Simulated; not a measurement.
# Effective band structure of Mg with Al on a Mg site, part 2 of 2

Wanted: the spectral function A(k,E) of Mg with Al on a Mg site along the parent's path.

DFT, r2SCAN, plane-wave PAW, default files, scalar-relativistic.

So far. Step 2 (The host crystal): At the Fermi level the DOS is 0.65 states/eV a cell.

### Step 4. Unfolding onto the small cell

The supercell folds the bands of 8 small cells together. Projecting each state on the small cell's wave vectors undoes that and gives the initial-state part of what angle-resolved photoemission maps, without matrix elements.

File input.yaml:

```yaml
crystal:
  lattice:
    - [-4.81395, 2.7793353284, 5.2103]
    - [-4.81395, 2.7793353284, -5.2103]
    - [-3.2093, -5.5586706568, -5.2103]
  atoms:
    - { symbol: Mg, position: [0.7877683563, 0.5442833838, 0.4978011884] }
    - { symbol: Mg, position: [0.2920845722, 0.0399671679, 0.4978011884] }
    - { symbol: Mg, position: [0.4161845712, 0.4235937706, 0.25] }
    - { symbol: Mg, position: [0.9235937706, 0.9161845712, 0.25] }
    - { symbol: Mg, position: [0.0442833838, 0.2877683563, 0.0021988116] }
    - { symbol: Mg, position: [0.5399671679, 0.7920845722, 0.0021988116] }
    - { symbol: Mg, position: [0.6650937385, 0.1650937385, 0.75] }
    - { symbol: Mg, position: [0.1650937385, 0.6650937385, 0.75] }
    - { symbol: Mg, position: [0.7037333786, 0.9577832329, 0.4959501456] }
    - { symbol: Mg, position: [0.2109926795, 0.4610505525, 0.499942127] }
    - { symbol: Al, position: [0.333487994, 0.833487994, 0.25] }
    - { symbol: Mg, position: [0.8339161335, 0.3339161335, 0.25] }
    - { symbol: Mg, position: [0.9610505525, 0.7109926795, 5.7873e-05] }
    - { symbol: Mg, position: [0.4577832329, 0.2037333786, 0.0040498544] }
    - { symbol: Mg, position: [0.5800199188, 0.5849468112, 0.7450731075] }
    - { symbol: Mg, position: [0.0849468112, 0.0800199188, 0.7549268925] }
kpoints:
  mp_grid: { grid: [6, 6, 6] }
scf:
  occupations: { method: fermi_dirac, width: 0.05 }
  n_extra_bands: 19
hamiltonian:
  xc: r2scan
  pseudopotentials: { kind: paw }
output:
  forces: true
  stress: true
  dos:
    projected: true
    de: 0.05
    e_range: [-30, 12]
    method: { smearing: { sigma: 0.1, scheme: gaussian } }
  eigenstates:
    kpoints:
      - [0.0, 0.0, 0.0]
      - [-0.05, -0.05, -0.1]
      - [-0.1, -0.1, -0.2]
      - [-0.15, -0.15, -0.3]
      - [-0.2, -0.2, -0.4]
      - [-0.25, -0.25, -0.5]
      # [... 38 more points ...]
      - [0.41666667, 0.41666667, 0.22222333]
      - [0.5, -0.5, 0.166668]
    e_range: [-9.0, 4.0]
    unfold: { supercell_matrix: [[-1, 1, 1], [-1, 1, -1], [-2, -2, -1]] }
```

The run is started by

```
$ dft run input.yaml --threads 4 --pin off --max-ram 12288MiB --backend cpu --events-out ev --progress --plain --runs-dir out
```

Numbers of over 12 decimals in the logs are rounded to 6 here.

Output:

```text
[...]
Crystal: 16 atoms, lattice volume = 371.795 Å³
Basis set: ecut = 500 eV, 9445 PW (Γ), exchange–correlation on 240×240×256 points (64 copies of the dense FFT grid, shifted against one another)
Bands: 96, of which v1, the nominal top of the filled ones, is band 77 counted from 1 (76 counted from 0)
Symmetry: 4 space group operations
[...]
k-points: 46 of 216 (time reversal used)
[...]
SCF iter   1: F=—  HF=-29436.202318 eV  |F-HF|=—  |Δ(HF+E_count)|=         —  Δρ=7.10e-3  dr2=6.73e-2  dr2_τ=5.88e-3  ethr=1.77e-3  ⟨swp⟩=7.5  Hψ=17804  notcnv=0  defer=175
[...]
SCF iter   7: F=-29436.267578 eV  HF=-29436.267578 eV  |F-HF|=3.09e-9  |Δ(HF+E_count)|=   3.02e-8  Δρ=1.77e-6  dr2=1.88e-8  dr2_τ=7.26e-11  ethr=6.54e-11  ⟨swp⟩=12.1  Hψ=19491  notcnv=0
SCF 1 converged in 7 iterations: F = -29436.267578 eV  dr2 = 1.88e-8
[...]
NSCF: frozen V_eff on 46 k-points
SCF converged after 7 iterations
Free energy (F): -29436.267578 eV
[...]
Internal energy: -29436.217758 eV  (E = F + TS)
E sigma→0 (E₀):  -29436.242668 eV
Entropy (-TS):   -0.049820 eV (-3.114 meV/atom)
Fermi energy:    5.561107 eV
[...]
--- Forces (eV/Å), atoms counted from 1 ---
  atom   1  Mg     0.00165551     0.00268130     0.00039292
  atom   2  Mg     0.00165551     0.00268130    -0.00039292
  atom   3  Mg    -0.01564472     0.00903248    -0.01162417
  atom   4  Mg    -0.01564472     0.00903248     0.01162417
  atom   5  Mg    -0.00149432    -0.00277436    -0.00039292
  atom   6  Mg    -0.00149432    -0.00277436     0.00039292
  atom   7  Mg     0.01253637    -0.00723788     0.00000000
  atom   8  Mg     0.01253637    -0.00723788    -0.00000000
  atom   9  Mg     0.00529401     0.00179736    -0.00000000
  atom  10  Mg    -0.00061500    -0.00748014     0.00000000
  atom  11  Al    -0.00119879     0.00069212    -0.00000000
  atom  12  Mg    -0.00047335     0.00027329    -0.00000000
  atom  13  Mg     0.00617049     0.00427268     0.00000000
  atom  14  Mg     0.00109044    -0.00548343    -0.00000000
  atom  15  Mg    -0.00078323     0.00369245     0.00000000
  atom  16  Mg    -0.00358937    -0.00116793    -0.00000000
  max |Σ_I F_I| component: 8.91e-7 eV/Å
--- Stress (GPa, compression-positive) ---
       -1.899049       0.105297      -0.000000
        0.105297      -1.777463      -0.000000
       -0.000000      -0.000000      -2.021671
  P = ⅓ Tr σ = -1.8994 GPa (-18.994 kbar)
--- Band table (eV; the first three rows and the last of 46) ---
  k-point 0: bands = [... 73 lower, 3.5157, 4.2010, 6.2814, 6.4475, 6.6189, 6.8059, 6.9588, 7.2274, ... 15 higher]
  k-point 1: bands = [... 73 lower, 3.6180, 4.3035, 5.5393, 5.5974, 6.0004, 6.3430, 7.1956, 7.4899, ... 15 higher]
  k-point 2: bands = [... 73 lower, 4.5090, 4.6306, 4.7539, 4.8570, 5.1123, 5.4856, 5.9881, 6.0483, ... 15 higher]
  k-point 45: bands = [... 73 lower, 5.0806, 5.2897, 5.7310, 5.7550, 5.7767, 5.9785, 6.0455, 6.0705, ... 15 higher]
```

The job ended after 87 s (4 threads of Intel Xeon Platinum 8488C (Sapphire Rapids), shared host; peak memory 3.1 GiB; 5.7 min of CPU time).

This step gave:

```
pressure                                       : -1.899 GPa
share of occupied states in no projected shell : 0.2307 of the occupied states in the window
DOS at the Fermi level                         : 6.057 states/eV/cell
```

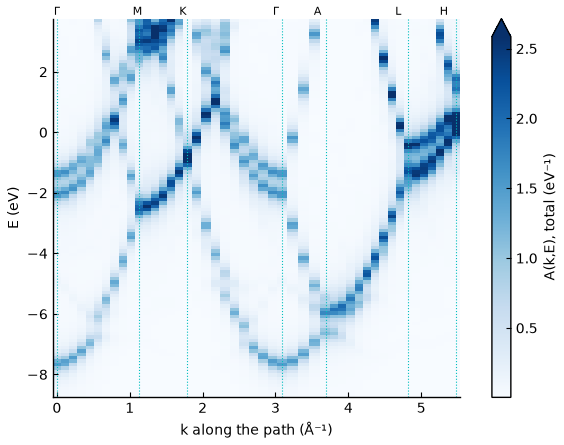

A(k,E), total over k along the path and E. Zero: Fermi level.

Peaks of A(k,E) at the labelled points: for each region the eleven nearest the zero at most, each over 6 % of that point's highest, less those above the energy where the solved bands run out; weight and spread sum the levels within three half widths or 0.3 eV, so near peaks share levels. Peaks of the spectral function:

```
point  weight on  E (eV)  A (1/eV)  weight near the peak  rms spread of levels (eV)
    Γ      total   -7.66     1.518                 0.952                          0
    Γ      total   -4.94     0.128                 0.067                          0
    Γ      total   -2.04     1.681                 0.983                      0.025
    Γ      total   -1.36     1.649                 0.958                          0
    M      total   -2.56     2.139                 1.928                      0.156
    M      total    3.02       2.4                 2.479                       0.25
    M      total    3.36     2.176                 3.169                      0.383
    K      total   -0.82     3.485                 2.752                      0.115
    A      total   -6.62     1.162                 0.644                          0
    A      total   -5.94     1.735                 1.333                      0.219
    A      total   -5.48     0.795                 1.334                      0.219
    L      total   -1.28     2.299                 2.189                      0.253
    L      total   -0.44     2.766                 1.891                      0.186
    H      total     0.1     3.312                 3.839                      0.249
    H      total    0.44     3.247                 3.839                      0.249
    H      total    1.44     1.918                 1.842                      0.189
    H      total    1.78     1.985                 1.842                      0.189
```

The DOS has structure finer than the step of the table below, so its rows give means over 1 eV, whole bins alone (the curve runs from -9.38 to 3.62 eV). Peaks (eV: height): total -1.2: 8.80, 0.5: 9.57, 1.9: 8.79, 2.9: 10.0; Mg 3s -4.5: 3.83, -4.0: 3.80, -3.3: 4.36, -2.3: 4.13; Mg 3p* -0.3: 4.46, 0.5: 5.43, 1.8: 6.47, 2.9: 8.24; Al 3p -3.4: 0.774, -2.3: 1.09, -1.2: 1.10, 0.5: 0.674; Al 3s -6.9: 1.01, -5.7: 0.405, -5.3: 0.497.

* holds the states left over by the projection beside any projected weight of its own. The DOS by E, zero at the Fermi level; means over each step; values in states/eV/cell:

```
E (eV)  total   Mg 3s  Mg 3p*   Al 3p   Al 3s
    -8  0.119  0.0993  2.3e-4  3.3e-4  0.0195
    -7   1.89    1.35  0.0103  0.0108   0.519
    -6   2.69    2.25  0.0284   0.183   0.235
    -5   3.54    2.90  0.0943   0.294   0.251
    -4   4.45    3.43   0.278   0.530   0.212
    -3   5.15    3.54   0.729   0.702   0.176
    -2   5.93    3.15    1.75   0.897   0.130
    -1   6.26    2.32    3.11   0.732   0.108
     0   6.43    2.32    3.51   0.498   0.101
     1   7.10    1.81    4.81   0.428  0.0525
     2   7.40    1.51    5.50   0.339  0.0533
     3   8.00    1.21    6.46   0.296  0.0352
```

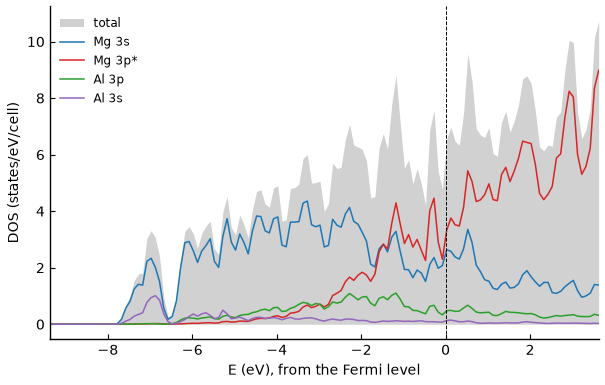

DOS against E.

This run's widths, added to any smearing of the DOS itself: Gaussian 0.35 eV, Lorentzian 0.1 eV plus 0.08 an eV of depth. The intensity by binding energy, zero at the Fermi level; values in % of the maximum within 13 eV:

```
binding energy (eV)  21.2 eV  100 eV  400 eV  1486.7 eV  5414.7 eV
                 -1     2.39    2.50    2.43       2.36       2.31
                  0     36.0    41.9    37.5       34.2       32.9
                  1     73.7    89.7    78.7       70.2       67.0
                  2     91.3    95.2    92.7       89.6       87.6
                  3     94.6    87.6    92.4       94.6       94.3
                  4     91.1    79.5    87.5       92.3       92.8
                  5     79.4    66.3    75.6       81.7       82.9
                  6     62.0    51.1    59.3       65.0       66.4
                  7     45.3    37.8    45.3       51.1       53.1
                  8     10.6    8.74    10.4       11.6       12.0
                  9     3.22    2.71    3.15       3.47       3.57
```

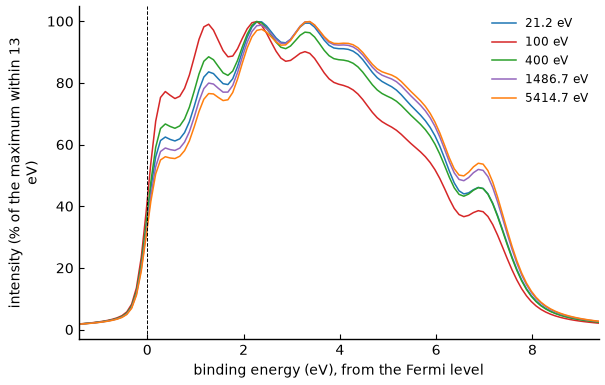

Intensity, plotted against binding energy.

Maxima picked by a test of local sharpness, so broad peaks and shoulders can be missing; peaks within 0.45 eV of a curve's cut are left out. Valence peaks, by row:

```
photon energy (eV)  binding energy (eV)  height (% of the maximum within 13 eV)  main shell  its share (%)
              21.2                  6.9                                   46.17       Mg 3s          71.77
              21.2                  3.3                                   99.54       Mg 3s          90.03
              21.2                  2.3                                     100       Mg 3s          88.45
              21.2                  1.3                                   83.66       Mg 3s          83.45
              21.2                 0.35                                   62.51       Mg 3s          80.55
               100                  6.9                                    38.6       Mg 3s           62.2
               100                  3.3                                   90.13       Mg 3s          72.05
               100                 2.25                                     100       Mg 3s          63.75
               100                 1.25                                    99.2       Mg 3s           50.7
               100                 0.35                                   77.26       Mg 3s          47.22
               400                  6.9                                   46.12       Mg 3s          63.09
               400                  3.3                                   96.56       Mg 3s           81.5
               400                  2.3                                     100       Mg 3s          77.68
               400                  1.3                                   88.47       Mg 3s           69.3
               400                 0.35                                   66.72       Mg 3s          66.27
              1487                  6.9                                   52.05       Mg 3s           62.3
              1487                 3.35                                     100       Mg 3s          87.72
              1487                 2.35                                   98.85       Mg 3s          87.67
              1487                  1.3                                   80.07       Mg 3s          85.33
              1487                 0.35                                   58.91       Mg 3s          83.64
              5415                  6.9                                   54.07       Mg 3s          60.92
              5415                 3.35                                     100       Mg 3s          89.12
              5415                 2.35                                   97.47       Mg 3s          90.34
              5415                  1.3                                   76.71       Mg 3s          90.48
              5415                 0.35                                   56.07       Mg 3s          89.28
```

Shapes are the site's partial DOS without matrix elements, which overweights lines from ligand s bands. Intensity against emission energy less the core level's binding energy, zero at the Fermi level; read off at these points; values in % of the unpolarised maximum:

```
emission energy less the core level's binding energy (eV)  Mg L2,3  Al K-beta  Al K-beta, E along x  Al K-beta, E along y  Al K-beta, E along z  Al L2,3
                                                     -9.0     2.25       1.64                  1.63                  1.63                  1.64     3.70
                                                     -8.0     7.61       2.86                  2.85                  2.85                  2.87     14.7
                                                     -7.0     36.4       6.81                  6.79                  6.79                  6.86     97.8
                                                     -6.0     58.7       21.4                  21.3                  21.3                  21.5     59.0
                                                     -5.0     76.8       36.9                  36.8                  36.6                  37.2     55.9
                                                     -4.0     89.6       60.3                  60.4                  60.8                  59.6     46.8
                                                     -3.4     99.3       74.1                  73.9                  73.2                  75.0     45.0
                                                     -3.0     92.2       80.0                  79.3                  79.8                  80.8     39.2
                                                     -2.3     99.0       97.6                  96.8                  95.4                   101     36.9
                                                     -2.0     88.3       99.8                  97.3                  98.1                   104     31.0
                                                     -1.4     76.8       98.7                   102                  97.4                  96.6     24.8
                                                     -1.0     65.6       85.2                  87.3                  87.6                  80.5     25.4
                                                      0.0     32.7       33.5                  32.7                  34.2                  31.2     11.1
                                                      1.0     1.24       5.47                  5.46                  5.51                  5.30    0.743
```

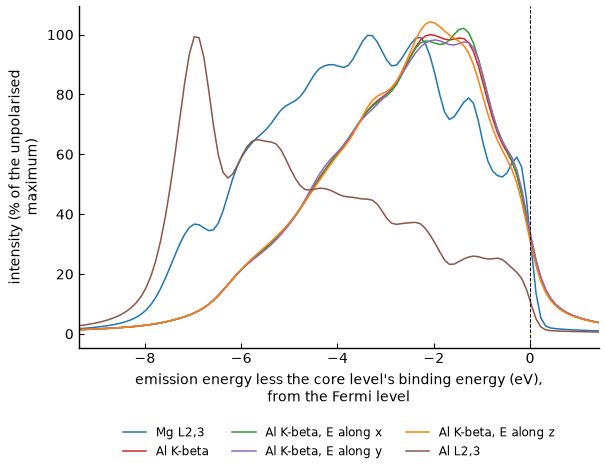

Intensity against emission energy less the core level's binding energy.

Shapes are the site's partial DOS without matrix elements, which overweights lines from ligand s bands. Emission peaks, by row:

```
                line  energy (eV)  height (%)
             Mg L2,3        -6.95       36.77
             Mg L2,3        -4.15          90
             Mg L2,3        -3.35         100
             Mg L2,3         -2.3       99.29
             Mg L2,3        -1.25       78.89
             Mg L2,3         -0.3       59.07
           Al K-beta        -2.05         100
           Al K-beta        -1.45       98.89
Al K-beta, E along x        -2.15       97.91
Al K-beta, E along x         -1.4       102.2
Al K-beta, E along y           -2       98.21
Al K-beta, E along y        -1.35       97.65
Al K-beta, E along z        -2.05       104.3
             Al L2,3        -6.95         100
             Al L2,3        -5.65       64.92
             Al L2,3        -4.35       48.68
             Al L2,3         -2.4       37.27
             Al L2,3        -1.15          26
```

The broadened DOS, unweighted empty DOS by E, zero at the Fermi level; read off at these points:

```
E (eV)  broadened DOS, unweighted empty DOS (states/eV/cell)
 -0.93                                                5.4e-5
 -0.72                                               0.00244
 -0.42                                                 0.161
 -0.23                                                 0.995
 -0.03                                                  3.08
  0.17                                                  5.52
  0.47                                                  7.51
  0.57                                                  7.64
  0.68                                                  7.54
  0.88                                                  7.00
  1.18                                                  6.66
  1.38                                                  6.94
  1.57                                                  7.40
  1.88                                                  7.98
  2.08                                                  7.61
  2.27                                                  6.94
  2.48                                                  6.90
  2.77                                                  8.13
  2.98                                                  8.50
```

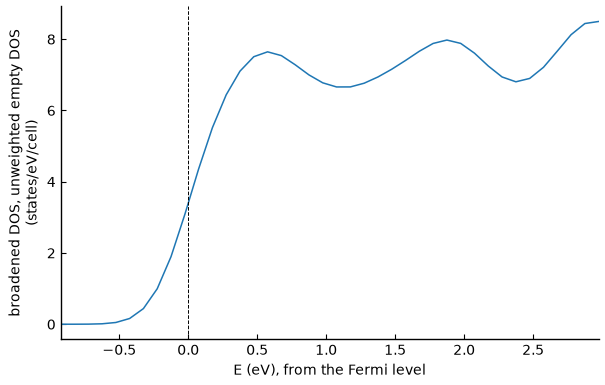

Broadened DOS, unweighted empty DOS, plotted against E.

Recipe: projected DOS times atomic cross section and asymmetry factor (linear light, 10° from the polarisation), occupied states only, Fermi edge at 77 K, a Lorentzian width of 0.1 eV growing by 0.08 eV per eV of binding energy, and a resolution of 0.35 eV. Curves are cut 10 eV under the photon energy, above any shell that the free atom's threshold puts out of reach, or at the lower edge of the window: 9.4 eV at 21.2 eV, 9.4 eV at 100 eV, 9.4 eV at 400 eV, 9.4 eV at 1486.7 eV and 9.4 eV at 5414.7 eV. A star in tables and legends marks shells that hold the states left over by the projection (23.1 % of the filled ones), a stand-in for orbitals that the files don't project on. Matrix elements of the solid and inelastic losses aren't modelled, nor non-dipole terms, which matter above 3 keV.

Share of each shell in the spectrum's area (%), by photon energy:

```
 shell  21.2 eV  100 eV  400 eV  1486.7 eV  5414.7 eV
 Mg 3s     85.7    65.0    75.9       83.0       84.5
Mg 3p*      3.0    11.6     5.3        1.4        0.3
 Al 3s      9.0     9.9    11.6       13.5       14.6
 Al 3p      2.3    13.5     7.2        2.1        0.5
```

States with weight above 0.08 nearest the zero at Γ of the zone, within the window kept, -7.7 to 3.9 eV (levels that the program groups as degenerate share a row):

```
E (eV)  weight, total
 -7.65           0.95
 -2.04           0.98
 -1.36           0.96
```

States with weight above 0.08 nearest the zero at M of the zone, within the window kept, -7.7 to 3.9 eV (levels that the program groups as degenerate share a row):

```
E (eV)  weight, total
 -2.65           0.46
 -2.59           0.49
 -2.43           0.49
 -2.25           0.50
  2.38           0.43
  2.71           0.26
  2.81           0.27
  3.01           0.49
  3.03           0.47
  3.37           0.44
```

States with weight above 0.08 nearest the zero at K of the zone, within the window kept, -7.7 to 3.9 eV (levels that the program groups as degenerate share a row):

```
E (eV)  weight, total
 -1.05           0.29
 -0.93           0.83
 -0.81           0.80
 -0.70           0.83
 -0.07           0.15
```

States with weight above 0.08 nearest the zero at A of the zone, within the window kept, -7.7 to 3.9 eV (levels that the program groups as degenerate share a row):

```
E (eV)  weight, total
 -6.64           0.64
 -5.95           1.00
 -5.45           0.34
```

The largest force component on a free atom is 0.016 eV/Å, so the atoms are at rest for these settings too. At the Fermi level the DOS is 6.06 states/eV a cell.

### Step 5. Results

* least gap of the main run, on its meshes and path: under 0.05 eV or none
* weight of the stored levels near the edges (6 eV each way at most) held by levels of under half a state: 31 %, in 7.3 levels a point
* strongest listed peak within 13 eV of the zero, at 1486.7 eV: 3.4 eV binding, mostly Mg 3s
* strongest listed peak within 13 eV of the zero, at 21.2 eV: 2.3 eV binding, mostly Mg 3s

**Reading.** In Mg with Al on a Mg site, 51 % of the unfolded weight of the stored levels near the edges (6 eV each way at most) lies in levels of weight 0.8 or more, which follow one band of the small cell, and 31 % in levels under 0.5; close or degenerate levels can share a band's weight without a visible splitting, and the cell has no clear gap on its mesh. At 21.2 eV the valence spectrum has its highest listed peaks within 8.95 eV at 0.3 eV (Mg 3s), 1.3 eV (Mg 3s), 2.3 eV (Mg 3s), 3.3 eV (Mg 3s) and 6.9 eV (Mg 3s). At 1486.7 eV the valence spectrum has its highest listed peaks within 8.95 eV at 0.3 eV (Mg 3s), 1.3 eV (Mg 3s), 2.4 eV (Mg 3s), 3.4 eV (Mg 3s) and 6.9 eV (Mg 3s). The shell named is the one with most of the intensity, cross sections included, not always the one with most states there. Point labels of the unfolded spectra are those of the small cell's ideal zone; band tables of other cells use their own zones, and a strained cell shifts the points a little. One cell of 16 atoms and one direction of each star were sampled; over many such cells the split levels would merge into broadened bands.

[Logs are printed without paths, hosts, clocks, repeated set-up lines and the standing remarks that a program may print on its own settings, such as how far it seeks lower states.]

[Hosts, paths, dates, database ids (printed as entryN), source tags and the programs' standing remarks are cut or masked in the printed files.]

[Maps of the electrostatic potential energy from the program leave out the sawtooth potential of an applied field or a dipole correction, so their vacuum need not be flat; work functions include it.]
